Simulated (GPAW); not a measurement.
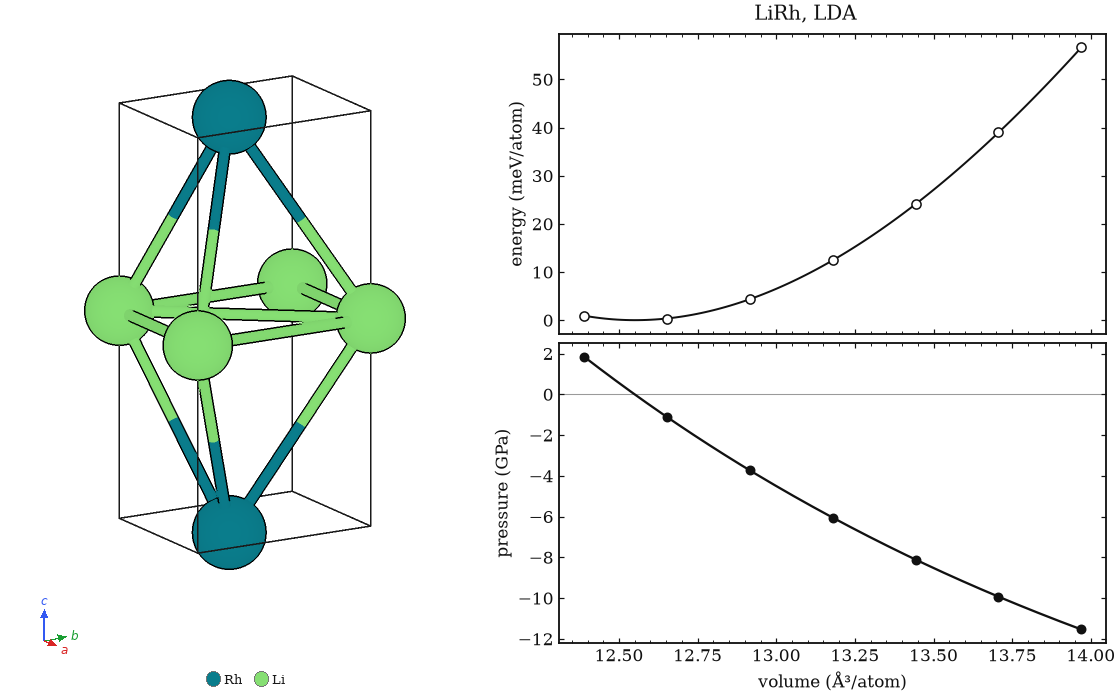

Method: PAW DFT in plane waves, on a grid or in atomic orbitals, no spin polarisation; energies at scaled volumes of the given cell, shape and fractions fixed, counted from the fit's minimum, third-order Birch-Murnaghan fit (GPAW 26.7.0). Level: LDA.

- k mesh: 8×8×5
- occupations: Fermi–Dirac
- smearing width: 0.05 eV
- potentials: PAW data sets made by gpaw setup for the functional
- wave cutoff: 800 eV
- program settings: basis pw

Cell as given: a = 2.652 Å, b = 2.652 Å, c = 4.327 Å, α = 90.00°, β = 90.00°, γ = 120.00°; 2 atoms.

Energy and pressure against volume for LiRh, space group P-6m2 (No. 187). The conventional cell is drawn beside the plot.

A third-order Birch–Murnaghan fit gives V0 = 12.55 Å³/atom, B0 = 139 GPa and B′ = 4.8. The energy is 0.93 meV/atom at volume 12.39 Å³/atom and 56.65 meV/atom at 13.97 Å³/atom; the lowest computed point is at volume 12.65 Å³/atom (0.35 meV/atom). The pressure falls from 1.85 GPa at volume 12.39 Å³/atom to −11.54 GPa at 13.97 Å³/atom, and changes sign near 12.55 Å³/atom.

Note: coarse k mesh; shape and atomic fractions are frozen while scaling, which makes layered, chain and framework solids too stiff.

The LDA equation of state behind this (2 atoms in its input) needed 88 s on one thread of Arm Neoverse V2. The host was shared with other jobs.
